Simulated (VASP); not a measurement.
# AlN: absorption with the interaction of electron and hole

AlN (space group F4̄3m, No. 216), with a = 4.368 Å. VASP solved the Bethe–Salpeter equation on G₀W₀ levels that start from PBE, with 3 filled and 4 empty bands. The dashed curve leaves the interaction of electron and hole out. All lines were widened by a Gaussian of 0.62 eV.

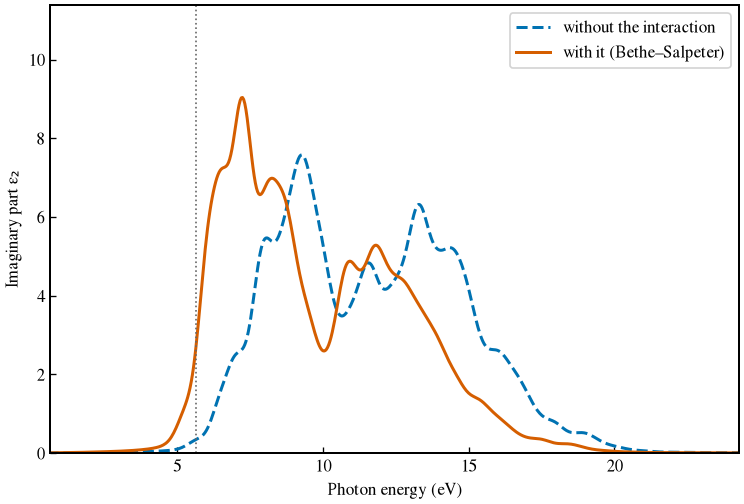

The dotted line marks the smallest vertical gap on the mesh, 5.64 eV. The run's lowest bright exciton lies at 5.28 eV, 0.36 eV below that gap: an electron and a hole bound to each other. The wide lines of the plot merge it with its neighbours. The interaction adds strength to the first part of the spectrum. The tallest peak lies at 7.2 eV with the interaction and at 9.3 eV without.

On a mesh of 10 × 10 × 10 k-points a binding energy isn't settled, but the trend is clear. Only the bands nearest the gap take part, so both curves lack strength, most of all at high energy. This is not the usual form of AlN, which has the space group P6₃mc.

Values given without a source come from calculations.

Wall times in the study that this comes from, which may hold more runs than are used here (VASP, PBE, AlN, 2 atoms, k-mesh 10×10×10, cutoff 450 eV), all on 8 MPI ranks of AMD EPYC 7R43 (Zen 3), shared host:

| run | bands | screening cutoff | runs | wall time |
| --- | --- | --- | --- | --- |
| SCF and bands | – | – | 1 | 6.2 s |
| empty bands | – | – | 1 | 8 s |
| ALGO = BSE | 48 | 100 eV | 2 | 5.6 to 14 min each |

Each time is that of one step. Some steps read the files of earlier runs, which need not all be listed here.
